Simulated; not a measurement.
## Single-point calculation, with input and output: SnSe

The run: single-point calculation of SnSe (Fm-3m, 2 atoms in the cell). Method and program: DFT, PBE, plane waves, PAW, no spin polarisation.

The structure derives from an entry of the Crystallography Open Database.

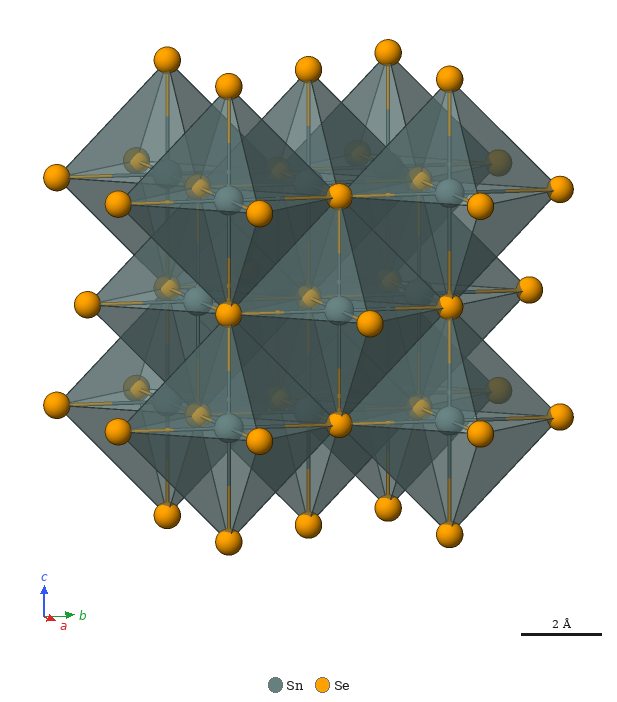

Fig. 1: The structure (polyhedral view of the cell 4 times as large as that of the calculation, set on its symmetry axes, seen slightly off an axis; polyhedra are completed across the faces of the cell).

## Input file
```yaml
crystal:
  lattice:
    - [0.0, 2.886728176, 2.886728176]
    - [2.886728176, 0.0, 2.886728176]
    - [2.886728176, 2.886728176, 0.0]
  atoms:
    - { symbol: Sn, position: [0.0, 0.0, 0.0] }
    - { symbol: Se, position: [0.5, 0.5, 0.5] }
basis:
  ecutwfc: "29.4 Ry"
kpoints:
  mp_grid: { grid: [8, 8, 8] }
hamiltonian:
  xc: pbe
scf:
  occupations: { method: fixed }
output:
  forces: true
  eigenvalues: true
  stress: true
```

Machine: 1 thread of Intel Xeon @ 2.50GHz (Skylake/Cascade Lake), 189 GiB of memory available, shared host.

Run as:
```bash
dft run input.yaml --threads 1 --pin off --max-ram 3072MiB --backend cpu --events-out ev --progress --plain --runs-dir out
```

## The program's output
```
Warning: basis.ecutwfc = 400.00737781602356 eV is below the records' recommended 420 eV, and the density's cutoff is lower with it unless basis.ecutrho_ratio is high enough to keep the records' density cutoff: compare with a run at a higher cutoff
Engine: dft, x86_64-unknown-linux-gnu
Pseudopotentials: kind: paw
Pseudopotential: Sn, paw, valence charge 14, recommended cutoff 420 eV (normal), Sn.paw
Pseudopotential: Se, paw, valence charge 16, recommended cutoff 420 eV (normal), Se.paw
Functional definition: PBE
  parameter kappa = 0.804
  parameter beta = 0.06672455060314922
  exchange = pbe_x(kappa = kappa, mu = beta*pi^2/3)
  correlation = pbe_c(beta = beta)
Crystal: 2 atoms, lattice volume = 48.111 Å³
Basis set: ecut = 400.00737781602356 eV, 893 PW (Γ), exchange–correlation on 54×54×54 points (8 copies of the dense FFT grid, shifted against one another)
Bands: 19, of which v1, the nominal top of the filled ones, is band 15 counted from 1 (14 counted from 0)
Symmetry: 48 space group operations
Space group: Fm-3m (ITA 225), of the structure as read, at distance tolerance 3.6e-5 Å
k-points: 29 of 512
Non-local potential: Sn, projectors of the file, l = 0: 2, l = 1: 2, l = 2: 2, l = 3: 2
Non-local potential: Se, projectors of the file, l = 0: 2, l = 1: 2, l = 2: 3, l = 3: 1
PAW form: soft (Blöchl's): semilocal exchange-correlation on the pseudo side does not see the compensation charge
PAW one-centre angular grid: Sn, 590 points (default); XC on 64 Gauss nodes
PAW one-centre angular grid: Se, 590 points (default); XC on 64 Gauss nodes
Initial density: superposition of atomic densities (neutral atoms: chi_scale 0, normalization atom), corrected by the library's trained network
Initial wavefunctions: pseudopotential atomic-orbital guess
Functional: x = pbe(κ = 0.804, μ = 0.2195149727645171), c = pbe(β = 0.06672455060314922)
SCF iter   1: F=—  HF=-11493.969082 eV  |F-HF|=—  |Δ(HF+E_count)|=         —  Δρ=7.11e-4  dr2=1.55e-4  ethr=1.77e-3  ⟨swp⟩=4.9  Hψ=2276  notcnv=0  defer=41
preconditioner: auto → none  [insulator: Δε(μ)=0.696 eV  Ē_g=17.852 eV  n_scr=14 (ndim 8)  ℏωp=23.9 eV  f_vac=0.004  ε∞_Penn≈2.8]
SCF iter   2: F=—  HF=-11493.968321 eV  |F-HF|=—  |Δ(HF+E_count)|=   7.61e-4  Δρ=4.81e-4  dr2=7.14e-5  ethr=5.15e-7  ⟨swp⟩=2.6  Hψ=1304  notcnv=0  defer=50
SCF iter   3: F=—  HF=-11493.968307 eV  |F-HF|=—  |Δ(HF+E_count)|=   1.35e-5  Δρ=2.60e-4  dr2=1.55e-5  ethr=2.38e-7  ⟨swp⟩=2.0  Hψ=810  notcnv=0  defer=34
SCF iter   4: F=—  HF=-11493.968335 eV  |F-HF|=—  |Δ(HF+E_count)|=   2.71e-5  Δρ=1.19e-4  dr2=5.10e-6  ethr=5.17e-8  ⟨swp⟩=2.0  Hψ=1044  notcnv=0  defer=51
SCF iter   5: F=—  HF=-11493.968332 eV  |F-HF|=—  |Δ(HF+E_count)|=   3.06e-6  Δρ=6.90e-5  dr2=1.66e-6  ethr=1.70e-8  ⟨swp⟩=3.0  Hψ=1124  notcnv=0  defer=51
SCF iter   6: F=-11493.968330 eV  HF=-11493.968330 eV  |F-HF|=3.52e-8  |Δ(HF+E_count)|=   1.22e-6  Δρ=9.17e-6  dr2=2.47e-8  ethr=3.33e-10  ⟨swp⟩=6.8  Hψ=3201  notcnv=0
SCF 1 converged in 6 iterations: F = -11493.968330 eV  dr2 = 2.47e-8
  greatest PAW one-centre occupation: 1.000 electrons in one spin orbital (limit 2), on the Se atom at site 1 (counted from 0), in its partial waves of l = 2
SCF converged after 6 iterations
Free energy (F): -11493.968330 eV
Harris-Foulkes:  -11493.968330 eV  (|F-HF|=3.52e-8)
Internal energy: -11493.968330 eV  (E = F + TS)
E sigma→0 (E₀):  -11493.968330 eV
Fermi energy:    11.081640 eV
--- Per-component energies (eV) ---
  E_band       = -426.138226
  E_kinetic    = 306.881596
  E_local      = -3114.904756  (includes V_loc(G=0)·N_el)
  E_nonlocal   = -628.347243
  E_hartree    = 1669.078842
  E_xc         = -489.266644
  E_vxc        = -197.142077  (∫ρ·V_xc dr)
  E_paw        = -6044.250826  (= ΣΔE_a)
  E_vpaw       = -130.774924  (= ΣTr[D̂ρ^β])
  E_aug_tail   = -0.000380  (compensation charges beyond the density's cutoff)
  E_ewald      = -3193.158918
  E_smearing   = -0.000000  (= −TS)
  E_closure    = 0.000000  (closes the sum)
  Σ components = -11493.968330   (vs F -11493.968330, Δ=0.00e0)
--- Forces (eV/Å), atoms counted from 1 ---
  atom   1  Sn    -0.00000000     0.00000000    -0.00000000
  atom   2  Se     0.00000000     0.00000000     0.00000000
  max |Σ_I F_I| component: 1.89e-29 eV/Å
--- Stress (GPa, compression-positive) ---
        9.571211       0.000000       0.000000
       -0.000000       9.571211      -0.000000
       -0.000000       0.000000       9.571211
  P = ⅓ Tr σ = 9.5712 GPa (95.712 kbar)
--- Band table (eV; the first three rows and the last of 29) ---
  k-point 0: bands = ["-36.9946", "-36.9946", "-36.9920", "-36.9920", "-36.9920", "-10.6006", "-10.6006", "-10.5971", "-10.5971", "-10.5971", "-3.7772", "6.4049", "8.4516", "8.4516", "8.4516", "15.8235", "15.8235", "15.8235", "16.7265"]
  k-point 1: bands = ["-36.9946", "-36.9946", "-36.9920", "-36.9920", "-36.9920", "-10.6025", "-10.6025", "-10.5966", "-10.5943", "-10.5943", "-3.6405", "5.4647", "8.4727", "8.4727", "9.2207", "14.7569", "14.8837", "14.8837", "16.8088"]
  k-point 2: bands = ["-36.9946", "-36.9946", "-36.9920", "-36.9919", "-36.9919", "-10.6078", "-10.6078", "-10.5954", "-10.5868", "-10.5868", "-3.2651", "3.9932", "8.5468", "8.5468", "10.1737", "13.4202", "13.5360", "13.5360", "17.1621"]
  k-point 28: bands = ["-36.9947", "-36.9945", "-36.9919", "-36.9919", "-36.9917", "-10.6400", "-10.6002", "-10.5885", "-10.5885", "-10.5674", "-2.0958", "3.7060", "5.5076", "5.5076", "10.2669", "12.6168", "15.9687", "15.9687", "18.7943"]
```

## Summary

```tsv
quantity	value
outcome	converged
space group (tolerance 0.01 Å)	Fm-3m (225)
electrons treated	30
free energy	−11493.9683 eV
Fermi energy	11.082 eV
gap on the k-point mesh	0.70 eV
pressure	9.57 GPa
largest force (length of the vector)	under 0.001 eV/Å
wall time	4.1 s
peak memory	0.34 GiB
```

## Remarks

Settings chosen away from the usual ones: hamiltonian.xc set to pbe (from pbesol); basis.ecutwfc set to 29.4 Ry (from 420). These settings are looser than, or depart from, a standard set-up, so the numbers are not reference values for this system. The program warns: the cutoff is below the recommended one.
